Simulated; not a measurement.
**V_Cl (−1) in a 24-atom cell of SrClF (P4/nmm)**

One charge state (−1) of a vacancy in SrClF (P4/nmm), run in a cell of 24 host atoms with 1 Cl taken out.

Calculated with an electronic-structure code; plane-wave PAW DFT, PBEsol; relaxation and single points of a defect supercell at fixed charge in a uniform background.

**1. The structure**

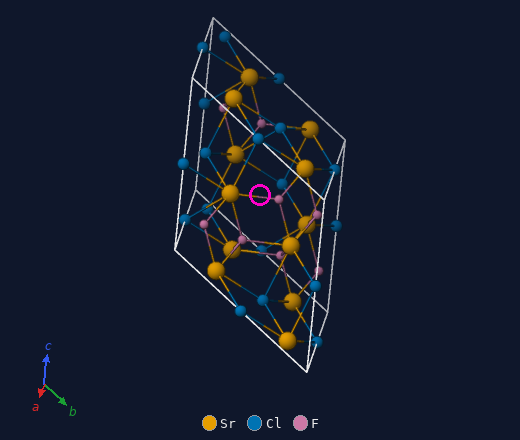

Start, viewed slightly off an axis; strontium orange, chlorine blue, fluorine pink. A ring marks the centre wherever it is empty. Some periodic images of atoms are drawn too.

The cell holds 23 atoms: 8 Sr, 7 Cl and 8 F. Cell: a = 9.010 Å, b = 9.010 Å, c = 9.010 Å, α = 126.1°, β = 126.1°, γ = 79.8°. It derives from SrClF (space group P4/nmm). Nearest the centre at fractional (0.822, 0.572, 0.750): Sr7 at 3.06 Å, Sr4 at 3.08 Å, Sr2 at 3.08 Å, Sr3 at 3.08 Å, Sr1 at 3.08 Å, F19 at 3.20 Å, F21 at 3.20 Å, F17 at 3.20 Å. The cell carries charge −1.

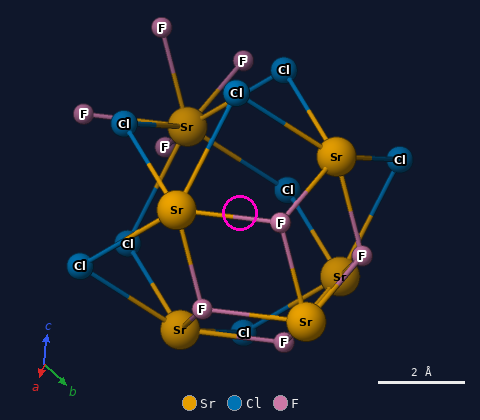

The atoms within 5 Å of the centre. A ring marks the centre wherever it is empty.

Known beforehand: the electronic dielectric constant, (3.01, 3.01, 2.95), and the static one, (8.94, 8.94, 8.62), from a response run on this crystal (DFPT, PBEsol) at that run's own cell.

The cell's shortest repeat is 8.2 Å.

**2. Geometry, PBEsol**

Each atom starts 0.05 Å or so off its site in a random direction: a symmetric start keeps its symmetry, and would miss off-centre moves and Jahn–Teller distortions. Forces are taken at the zone centre alone. The cell holds 1 electron more than the neutral one, with a uniform background that keeps it neutral on the whole.

qm1.relax/input.yaml

```yaml
crystal:
  lattice:
    - [-4.08544465, 4.08544465, 6.91312049]
    - [4.08544465, -4.08544465, 6.91312049]
    - [4.08544465, 4.08544465, -6.91312049]
  atoms:
    - { symbol: Sr, position: [0.14934499, 0.39934499, 0.75] }
    - { symbol: Sr, position: [0.14934499, 0.89934499, 0.25] }
    - { symbol: Sr, position: [0.64934499, 0.39934499, 0.25] }
    - { symbol: Sr, position: [0.64934499, 0.89934499, 0.75] }
    - { symbol: Sr, position: [0.10065501, 0.35065501, 0.25] }
    - { symbol: Sr, position: [0.10065501, 0.85065501, 0.75] }
    - { symbol: Sr, position: [0.60065501, 0.35065501, 0.75] }
    - { symbol: Sr, position: [0.60065501, 0.85065501, 0.25] }
    - { symbol: Cl, position: [0.32180771, 0.07180771, 0.75] }
    - { symbol: Cl, position: [0.32180771, 0.57180771, 0.25] }
    - { symbol: Cl, position: [0.82180771, 0.07180771, 0.25] }
    - { symbol: Cl, position: [0.82180771, 0.57180771, 0.75] }
    - { symbol: Cl, position: [0.42819229, 0.17819229, 0.25] }
    - { symbol: Cl, position: [0.42819229, 0.67819229, 0.75] }
    - { symbol: Cl, position: [0.92819229, 0.17819229, 0.75] }
    - { symbol: Cl, position: [0.92819229, 0.67819229, 0.25] }
    - { symbol: F, position: [0.25, 0.25, 0.5] }
    - { symbol: F, position: [0.25, 0.75, 0.0] }
    - { symbol: F, position: [0.75, 0.25, 0.0] }
    - { symbol: F, position: [0.75, 0.75, 0.5] }
    - { symbol: F, position: [0.0, 0.0, 0.0] }
    - { symbol: F, position: [0.0, 0.5, 0.5] }
    - { symbol: F, position: [0.5, 0.0, 0.5] }
    - { symbol: F, position: [0.5, 0.5, 0.0] }
  supercell: [1, 1, 1]
  defects: [{ vacancy: 11 }]
total_charge: -1
basis:
  ecutwfc: 420
  xc_grid: 2
hamiltonian:
  xc: pbesol
  pseudopotentials: { kind: paw, paw: { folder: soft_1 }, xc_functional: pbe }
kpoints:
  mp_grid: { grid: [1, 1, 1] }
scf:
  occupations: { method: fixed }
  max_iter: 60
output:
  forces: true
  charged_corrections: { epsilon: [3.01, 3.01, 2.95], static_epsilon: [8.94, 8.94, 8.62] }
relax:
  f_tol: 0.01
  max_steps: 80
  random_displacement: { amplitude: 0.05, seed: 9440 }
checkpoint:
  write: "../qm1.relax.run"
  compress: false
  write_wavefunctions: true
  write_every: 100000
```

On the command line:

```
> dft run input.yaml --threads 4 --pin off --max-ram 15073MiB --backend cpu --events-out ev --progress --plain --runs-dir out
```

Numbers of over 12 decimals in the logs are rounded to 6 here.

The log of the run:

```text
[... repeated set-up lines and file paths are left out, and long positions are rounded to six places ...]
Engine: dft, aarch64-unknown-linux-gnu
Pseudopotentials: kind: paw
Pseudopotential: Sr, paw, valence charge 10, recommended cutoff 420 eV (normal), soft_1/Sr.paw
Pseudopotential: Cl, paw, valence charge 7, recommended cutoff 420 eV (normal), soft_1/Cl.paw
Pseudopotential: F, paw, valence charge 7, recommended cutoff 420 eV (normal), soft_1/F.paw
Functional definition: PBEsol
  exchange = pbesol_x
  correlation = pbesol_c
Crystal: 23 atoms, lattice volume = 461.544 Å³
Basis set: ecut = 420 eV, 9051 PW (Γ), exchange–correlation on 128×128×128 points (8 copies of the dense FFT grid, shifted against one another)
Bands: 116, of which v1, the nominal top of the filled ones, is band 93 counted from 1 (92 counted from 0)
Symmetry: 1 space group operations
k-points: 1
Non-local potential: Sr, projectors of the file, l = 0: 3, l = 1: 2, l = 2: 2
Non-local potential: Cl, projectors of the file, l = 0: 2, l = 1: 2, l = 2: 1
Non-local potential: F, projectors of the file, l = 0: 2, l = 1: 2, l = 2: 1
PAW form: soft (Blöchl's): semilocal exchange-correlation on the pseudo side does not see the compensation charge
PAW frozen core: Sr, regenerated for the run's functional, and the local potential with it (the file was generated under x = pbe(κ = 0.804, μ = 0.219515), c = pbe(β = 0.066725))
PAW frozen core: Cl, regenerated for the run's functional, and the local potential with it (the file was generated under x = pbe(κ = 0.804, μ = 0.219515), c = pbe(β = 0.066725))
PAW frozen core: F, regenerated for the run's functional, and the local potential with it (the file was generated under x = pbe(κ = 0.804, μ = 0.219515), c = pbe(β = 0.066725))
PAW one-centre angular grid: Sr, 110 points (default); XC on 64 Gauss nodes
PAW one-centre angular grid: Cl, 110 points (default); XC on 64 Gauss nodes
PAW one-centre angular grid: F, 110 points (default); XC on 64 Gauss nodes
Initial density: superposition of atomic densities (chi_scale 0.1, normalization cell, long waves kept (reshape's long-wave potential 0.19 eV rms))
Initial wavefunctions: pseudopotential atomic-orbital guess
Functional: x = pbesol(κ = 0.804, μ = 0.123457), c = pbesol(β = 0.046)
SCF iter   1: F=—  HF=-41844.885246 eV  |F-HF|=—  |Δ(HF+E_count)|=         —  Δρ=1.84e-1  dr2=1.59e2  ethr=3.10e-3  ⟨swp⟩=8.0  Hψ=482  notcnv=0  defer=18
preconditioner: auto → Resta (q_TF=auto, 2.345 Å⁻¹)  ε∞=3.4  [insulator: Δε(μ)=1.245 eV  Ē_g=14.427 eV  n_scr=88 (ndim 8)  ℏωp=22.5 eV  f_vac=0.003  ε∞_Penn≈3.4]
SCF iter   2: F=—  HF=-41815.263385 eV  |F-HF|=—  |Δ(HF+E_count)|=    2.96e1  Δρ=9.15e-2  dr2=2.07e1  ethr=3.10e-3  ⟨swp⟩=4.0  Hψ=314  notcnv=0  defer=21
SCF iter   3: F=—  HF=-41810.082033 eV  |F-HF|=—  |Δ(HF+E_count)|=    5.18e0  Δρ=2.18e-2  dr2=2.43e0  ethr=3.10e-3  ⟨swp⟩=2.0  Hψ=213  notcnv=0  defer=21
SCF iter   4: F=—  HF=-41809.525541 eV  |F-HF|=—  |Δ(HF+E_count)|=   5.56e-1  Δρ=8.26e-3  dr2=4.15e-1  ethr=1.31e-3  ⟨swp⟩=3.0  Hψ=213  notcnv=0  defer=21
SCF iter   5: F=—  HF=-41809.423356 eV  |F-HF|=—  |Δ(HF+E_count)|=   1.02e-1  Δρ=1.22e-3  dr2=5.11e-3  ethr=2.23e-4  ⟨swp⟩=4.0  Hψ=243  notcnv=0  defer=21
SCF iter   6: F=—  HF=-41809.424367 eV  |F-HF|=—  |Δ(HF+E_count)|=   1.01e-3  Δρ=5.68e-4  dr2=1.01e-3  ethr=2.75e-6  ⟨swp⟩=4.0  Hψ=223  notcnv=0  defer=21
SCF iter   7: F=—  HF=-41809.425285 eV  |F-HF|=—  |Δ(HF+E_count)|=   9.18e-4  Δρ=3.57e-4  dr2=3.35e-4  ethr=5.42e-7  ⟨swp⟩=2.0  Hψ=181  notcnv=0  defer=21
SCF iter   8: F=—  HF=-41809.425222 eV  |F-HF|=—  |Δ(HF+E_count)|=   6.34e-5  Δρ=4.95e-5  dr2=1.22e-5  ethr=1.80e-7  ⟨swp⟩=2.0  Hψ=181  notcnv=0  defer=21
SCF iter   9: F=-41809.425228 eV  HF=-41809.425228 eV  |F-HF|=1.58e-7  |Δ(HF+E_count)|=   5.84e-6  Δρ=1.57e-5  dr2=1.38e-6  ethr=1.34e-9  ⟨swp⟩=6.0  Hψ=435  notcnv=0
SCF 1 converged in 9 iterations: F = -41809.425228 eV  dr2 = 1.38e-6
  greatest PAW one-centre occupation: 0.987 electrons in one spin orbital (limit 2), on the Sr atom at site 5 (counted from 0), in its partial waves of l = 0
relax step   1: F+E_penalty+E_count = -41809.42522796 eV  Δ(F+E_penalty+E_count) = +0.000e0 eV  max|allowed force component| = 6.053e-1 eV/Å  Δτ_max = 0.0000 Å  (9 SCF iters, dr2 threshold 2.50e-6 eV, accepted)
[... the SCF cycles and remarks between the steps are left out from here to the last step ...]
relax step   2: F+E_penalty+E_count = -41809.54590487 eV  Δ(F+E_penalty+E_count) = -1.207e-1 eV  max|allowed force component| = 4.497e-1 eV/Å  Δτ_max = 0.1326 Å  (6 SCF iters, dr2 threshold 2.29e-5 eV, accepted)
relax step   3: F+E_penalty+E_count = -41809.64711696 eV  Δ(F+E_penalty+E_count) = -1.012e-1 eV  max|allowed force component| = 2.823e-2 eV/Å  Δτ_max = 0.0664 Å  (6 SCF iters, dr2 threshold 1.26e-5 eV, accepted)
SCF iter   1: F=—  HF=-41809.647366 eV  |F-HF|=—  |Δ(HF+E_count)|=         —  Δρ=5.83e-4  dr2=1.43e-3  ethr=1.84e-5  ⟨swp⟩=7.0  Hψ=236  notcnv=0  defer=21
SCF iter   2: F=—  HF=-41809.647000 eV  |F-HF|=—  |Δ(HF+E_count)|=   3.65e-4  Δρ=2.59e-4  dr2=2.99e-4  ethr=7.71e-7  ⟨swp⟩=2.0  Hψ=170  notcnv=0  defer=21
SCF iter   3: F=—  HF=-41809.646890 eV  |F-HF|=—  |Δ(HF+E_count)|=   1.11e-4  Δρ=5.51e-5  dr2=8.87e-6  ethr=1.61e-7  ⟨swp⟩=2.0  Hψ=179  notcnv=0  defer=21
SCF iter   4: F=—  HF=-41809.647827 eV  |F-HF|=—  |Δ(HF+E_count)|=   9.37e-4  Δρ=2.64e-5  dr2=2.27e-6  ethr=4.77e-9  ⟨swp⟩=2.0  Hψ=195  notcnv=0  defer=21
SCF iter   5: F=—  HF=-41809.647826 eV  |F-HF|=—  |Δ(HF+E_count)|=   2.34e-7  Δρ=1.28e-5  dr2=5.08e-7  ethr=1.22e-9  ⟨swp⟩=2.0  Hψ=187  notcnv=0  defer=21
SCF iter   6: F=-41809.647826 eV  HF=-41809.647826 eV  |F-HF|=3.83e-9  |Δ(HF+E_count)|=   1.11e-7  Δρ=2.74e-6  dr2=3.15e-8  ethr=5.38e-11  ⟨swp⟩=4.0  Hψ=494  notcnv=0
SCF 4 converged in 6 iterations: F = -41809.647826 eV  dr2 = 3.15e-8
relax step   4: F+E_penalty+E_count = -41809.64782638 eV  Δ(F+E_penalty+E_count) = -7.094e-4 eV  max|allowed force component| = 4.538e-3 eV/Å  Δτ_max = 0.0084 Å  (6 SCF iters, accepted)
NSCF: frozen V_eff on 1 k-points
the search or the solves at the SCF's close may have found levels that the self-consistency loop had missed (the run counts none). By its estimate they hold under 1e-12 electrons; where the run keeps them, the occupations were computed again with them
the band table was solved once a step of the walk had ended and its energy, with any forces and stress, was formed, with the checks that follow a solve (729 applications of the Hamiltonian). They found nothing against the state; [...]
SCF converged after 6 iterations
Free energy (F): -41809.647826 eV
Harris-Foulkes:  -41809.647826 eV  (|F-HF|=3.83e-9)
Internal energy: -41809.647826 eV  (E = F + TS)
E sigma→0 (E₀):  -41809.647826 eV
Fermi energy:    9.012119 eV
--- Per-component energies (eV) ---
  E_band       = -1019.478241
  E_kinetic    = 4535.247135
  E_local      = -12768.799028  (includes V_loc(G=0)·N_el)
  E_nonlocal   = 2801.386478
  E_hartree    = 4114.196052
  E_xc         = -2762.181708
  E_vxc        = -2865.556532  (∫ρ·V_xc dr)
  E_paw        = -27197.988083  (= ΣΔE_a)
  E_vpaw       = -950.156136  (= ΣTr[D̂ρ^β])
  E_aug_tail   = 0.006262  (compensation charges beyond the density's cutoff)
  E_ewald      = -10533.478285
  E_core_change = 1.963350  (= ΣΔE_core)
  E_smearing   = -0.000000  (= −TS)
  E_closure    = -0.000000  (closes the sum)
  E_deformation_potential = -14.248162  (in the stress; not in F)
  Σ components = -41809.647826   (vs F -41809.647826, Δ=0.00e0)
--- Forces (eV/Å), atoms counted from 1 ---
  atom   1  Sr     0.00097417    -0.00063931    -0.00024062
  atom   2  Sr    -0.00109735    -0.00156924    -0.00004655
  atom   3  Sr    -0.00013468     0.00131908    -0.00001066
  atom   4  Sr    -0.00065075     0.00252195    -0.00061001
  atom   5  Sr     0.00081460    -0.00008910    -0.00185365
  atom   6  Sr    -0.00074998     0.00019462    -0.00234924
  atom   7  Sr     0.00155564     0.00088163    -0.00288628
  atom   8  Sr    -0.00098890    -0.00001853    -0.00085804
  atom   9  Cl     0.00107133     0.00093536    -0.00161400
  atom  10  Cl    -0.00035357    -0.00041085    -0.00027769
  atom  11  Cl    -0.00032002    -0.00138972    -0.00063142
  atom  12  Cl    -0.00225883    -0.00146643    -0.00134613
  atom  13  Cl     0.00185123    -0.00166790    -0.00225141
  atom  14  Cl    -0.00289617     0.00145353    -0.00128146
  atom  15  Cl     0.00252812     0.00130592    -0.00081174
  atom  16  F     -0.00010099     0.00166049     0.00317621
  atom  17  F      0.00029574     0.00109986     0.00039504
  atom  18  F     -0.00035811    -0.00161642     0.00415131
  atom  19  F      0.00012497    -0.00061352     0.00062427
  atom  20  F      0.00059012    -0.00105039     0.00037741
  atom  21  F     -0.00007348    -0.00053622     0.00030020
  atom  22  F      0.00167881     0.00008967     0.00383206
  atom  23  F     -0.00149313    -0.00040297     0.00455234
  max |Σ_I F_I| component: 3.40e-4 eV/Å
--- Charged-cell corrections in eV (Makov–Payne, q = -1.000 e, ε = [8.940, 8.940, 8.620]) ---
  F (periodic)     = -41809.647826  (uncorrected; the corrections below are reported, never added to it)
  E_corr1          = +0.304213  (monopole, q²α_M/2ε̄L, of the cell on which ε is isotropic)
  F Makov-Payne    = -41809.343613  (F + E_corr1; no measured alignment; for a localised charge, not one spread in a band: unchecked)
  no potential alignment in this run, which stands beside a crystal: run the host's input off dft write-host-input, and read the two finished runs by dft place-levels (neither reads a slab, a wire or a sheet, whose cell leaves a vacuum)
--- Band table (eV) ---
  k-point 0: bands = ["-27.4582", "-27.4440", "-27.4267", "-27.3709", [... 108 left out ...] "12.8522", "12.8714", "12.8715", "13.0993"]
--- Relaxed structure (4 steps of the walk, 4 accepted, 0 SCFs on fresh bases) ---
  F+E_penalty+E_count = -41809.64782638 eV   max|allowed force component| = 4.538e-3 eV/Å
  atoms:
    - { symbol: Sr, position: [0.144590, 0.399760, 0.748715] }
    - { symbol: Sr, position: [0.144584, 0.893992, 0.242972] }
    - { symbol: Sr, position: [0.650349, 0.399789, 0.254513] }
    - { symbol: Sr, position: [0.650324, 0.894028, 0.748707] }
    - { symbol: Sr, position: [0.101903, 0.351309, 0.248705] }
    - { symbol: Sr, position: [0.096125, 0.845556, 0.748728] }
    - { symbol: Sr, position: [0.604695, 0.354107, 0.748673] }
    - { symbol: Sr, position: [0.601892, 0.851317, 0.248718] }
    - { symbol: Cl, position: [0.319509, 0.068960, 0.748544] }
    - { symbol: Cl, position: [0.320463, 0.569878, 0.248787] }
    - { symbol: Cl, position: [0.820525, 0.069868, 0.248859] }
    - { symbol: Cl, position: [0.425293, 0.174726, 0.243679] }
    - { symbol: Cl, position: [0.425362, 0.679774, 0.748774] }
    - { symbol: Cl, position: [0.930313, 0.174807, 0.748847] }
    - { symbol: Cl, position: [0.930257, 0.679600, 0.253623] }
    - { symbol: F, position: [0.249034, 0.250775, 0.496393] }
    - { symbol: F, position: [0.251856, 0.749295, 0.000681] }
    - { symbol: F, position: [0.753618, 0.250709, 0.001062] }
    - { symbol: F, position: [0.747908, 0.749320, 0.496752] }
    - { symbol: F, position: [-9.198901894190141e-5, 0.001274, 0.000736] }
    - { symbol: F, position: [-8.797734483661701e-5, 0.497316, 0.496751] }
    - { symbol: F, position: [0.501320, -0.001589, 0.496360] }
    - { symbol: F, position: [0.501308, 0.503053, 0.001061] }
```

The job ended after 4.6 s (4 threads of Arm Neoverse V2, shared host; peak memory 0.56 GiB; 16 s of CPU time).

The steps of the relaxation:

```tsv
step	energy less that of the first step (eV)	largest force component (eV/Å)
1	0.0000	0.6053
2	-0.1207	0.4497
3	-0.2219	0.0282
4	-0.2226	0.0045
```

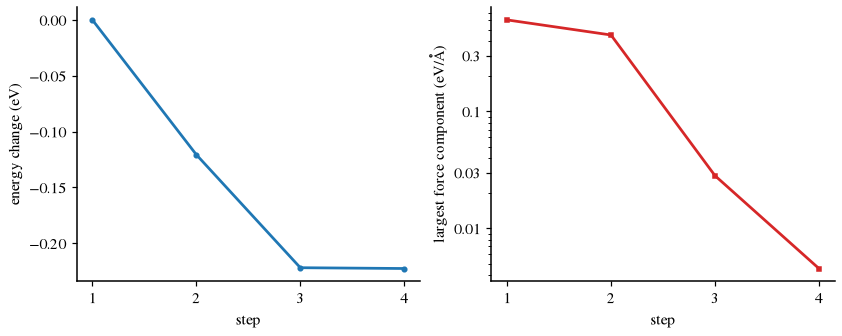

Energy and largest force along the relaxation.

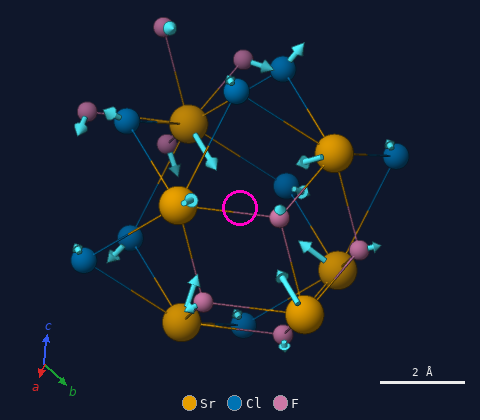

Displacements in the relaxation from the typed sites near the centre, exaggerated, the mean shift taken out; the longest in the cell stands for 0.06 Å. A ring marks the centre wherever it is empty.

The atoms that moved most (Å, from the sites as typed, ahead of the random displacement, the mean shift of all atoms taken out):

```tsv
atom	dx	dy	dz	length
Sr7	0.000	0.000	0.060	0.060
Sr6	0.000	0.000	-0.058	0.058
Sr3	0.024	0.024	-0.022	0.040
Sr2	-0.024	-0.023	-0.022	0.040
Sr1	0.023	-0.024	-0.022	0.040
Sr4	-0.023	0.023	-0.022	0.039
F16	0.000	-0.019	0.023	0.030
F22	-0.019	0.000	0.023	0.030
```

The relaxed structure:

```xyz
23
Lattice="-4.0854 4.0854 6.9131 4.0854 -4.0854 6.9131 4.0854 4.0854 -6.9131" Properties=species:S:1:pos:R:3 pbc="T T T"
Sr    4.1013    2.0164   -1.4128
Sr    4.0543   -2.0690    5.5001
Sr    0.0162    2.0634    5.5003
Sr    4.0544    2.0632    5.5004
Sr    2.0350   -0.0029    1.4138
Sr    6.1206   -0.0029    1.3339
Sr    2.0349    4.0824    1.4526
Sr    2.0351   -0.0029    8.3268
Cl    2.0345    4.0817   -2.4892
Cl    2.0354   -0.0026    4.4351
Cl   -2.0501    4.0835    4.4350
Cl   -0.0281    2.0192    2.4634
Cl    4.0985    2.0197    2.4636
Cl   -0.0272    6.1460    2.4630
Cl    0.0121    2.0602    9.3758
F     2.0351    2.0209    0.0236
F     2.0350   -2.0295    6.9164
F    -2.0503    2.0589    6.9357
F     2.0352    2.0237    6.9164
F     0.0086   -0.0026    0.0031
F     4.0616   -0.0027    0.0033
F    -0.0268    4.0825    0.0233
F     0.0115   -0.0028    6.9359
```

The largest force component ends at 0.0045 eV/Å, within the tolerance of 0.01 eV/Å. The energy fell by 0.22 eV, counted from the randomly displaced start.

Neighbours of the ideal centre at the end:

```tsv
atom	distance (Å)
Sr7	2.997
Sr2	3.036
Sr4	3.040
Sr1	3.046
Sr3	3.050
F20	3.208
F17	3.211
F19	3.215
F21	3.218
```

[end of part 1 of 2]

[Logs are printed without paths, hosts, clocks, repeated set-up lines and the standing remarks that a program may print on its own settings, such as how far it seeks lower states.]

[Hosts, paths, dates, database ids (printed as entryN), source tags and the programs' standing remarks are cut or masked in the printed files.]

[A defect's name tells the site on which it was built; relaxed atoms can leave that site.]

[For some hosts the program warned that the k-mesh of the response run may be too coarse for force constants and the static dielectric constant; such warnings are not shown here.]
